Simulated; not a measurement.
In doubt: one-shot GW on d or f shells is unsure, so the values of those runs are not to be relied on.

AgBr (Bromargyrite), computed twice by G0W0.

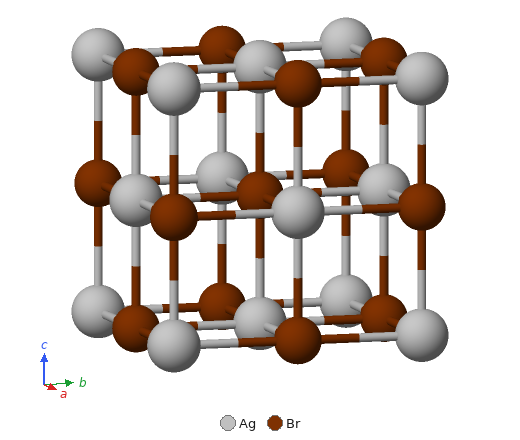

The structure (silver light grey, bromine brown). Some periodic images of atoms are drawn too.

It takes space group Fm-3m (No. 225, cubic). Conventional cell: a = 5.774 Å, b = 5.774 Å, c = 5.774 Å, α = 90.00°, β = 90.00°, γ = 90.00°. Nearest to Ag lie 6 Br at 2.89 Å. Nearest to Br lie 6 Ag at 2.89 Å. Farther neighbours and most contacts between anions are not listed.

```
Ag Br
1.0
     0.00000    2.88725    2.88725
     2.88725    0.00000    2.88725
     2.88725    2.88725    0.00000
Ag Br
1 1
Direct
  0.00000 0.00000 0.00000
  0.50000 0.50000 0.50000
```

The cell and positions come from the Crystallography Open Database and are kept as given unless a step says otherwise.

The first (start PBE, 4×4×4 mesh, 50 empty bands, screening to 60 eV, PAW set soft_1 files; 1 × NVIDIA H100 80GB HBM3 (shared by 6 runs) with 3 threads of AMD EPYC 7R13 (Zen 3), shared host) gave, on its mesh: starting gap 0.67 eV, G0W0 gap 1.54 eV, RPA ε∞ (mean) 6.71, 5.8 s.

The second gave: starting gap 0.67 eV, G0W0 gap 1.66 eV, RPA ε∞ (mean) 6.67, 6.7 s.

Question: What was changed in the input? Choose among start, files, mesh, bands and cutoff, frequency model or another key.

Changed: empty bands from 50 to 143 and screening cutoff (eV) from 60 to 120. The starting gap stayed, which rules out the functional and points to the GW step. Other changes could give like numbers; this is the one that was made.

Limits: not at the basis limit; d shell near the gap, gap tends to lie low; no spin-orbit coupling; coarse k mesh.

[Paths, hosts, dates, memory and timing lines, banners, echoed tables and standing remarks are left out of the program output.]

[Logs are printed without paths, hosts, clocks, repeated set-up lines and the standing remarks that a program may print on its own settings, such as how far it seeks lower states.]

[Runs of the session that timed out or met a known fault of the program may be left out.]

[Cells called generated may have been cut or substituted from an entry of the Crystallography Open Database or the Materials Project.]

[Hosts, paths, dates, database ids (printed as entryN), source tags and the programs' standing remarks are cut or masked in the printed files.]
